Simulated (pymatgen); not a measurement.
# Two forms of Sr₂CoO₄ told apart by their powder lines

Sr₂CoO₄ is shown here in two structures: orthorhombic Immm with a = 3.784 Å, b = 3.920 Å and c = 12.527 Å, and orthorhombic Pmmn with a = 3.851 Å, b = 12.645 Å and c = 3.896 Å; both cells were computed by DFT. Both patterns are computed, not measured: kinematic X-ray intensities for Cr Kα radiation (2.2910 Å) from 5° to 90°, with B factors of 0.9 to 1.6 Å² and neutral spherical atoms. Lines under 2 % of the strongest are left out.

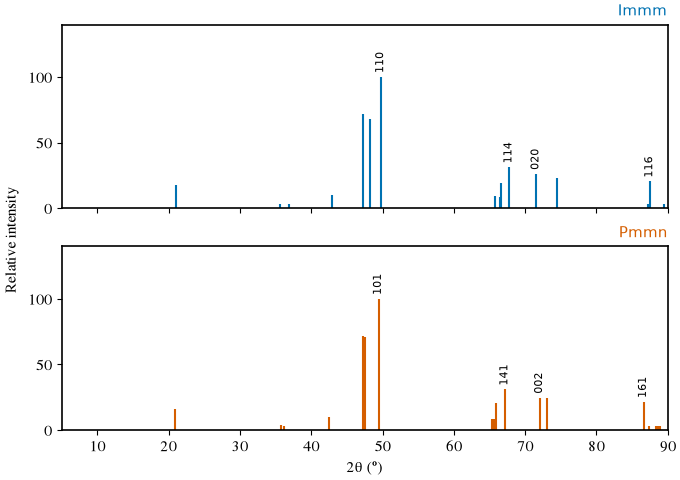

A line at 48.22° (68 %) points to Immm: Pmmn has none within 0.6° of it. The Immm form takes 13.3 Å³ an atom, the Pmmn form 13.6 Å³. The simulation doesn't tell which of the two is stable.

Wall times of the underlying runs (pymatgen, X-ray powder pattern, Sr2CoO4): 2 runs, 1.5 to 1.9 s each, on 1 thread of Arm Neoverse V1, shared host.
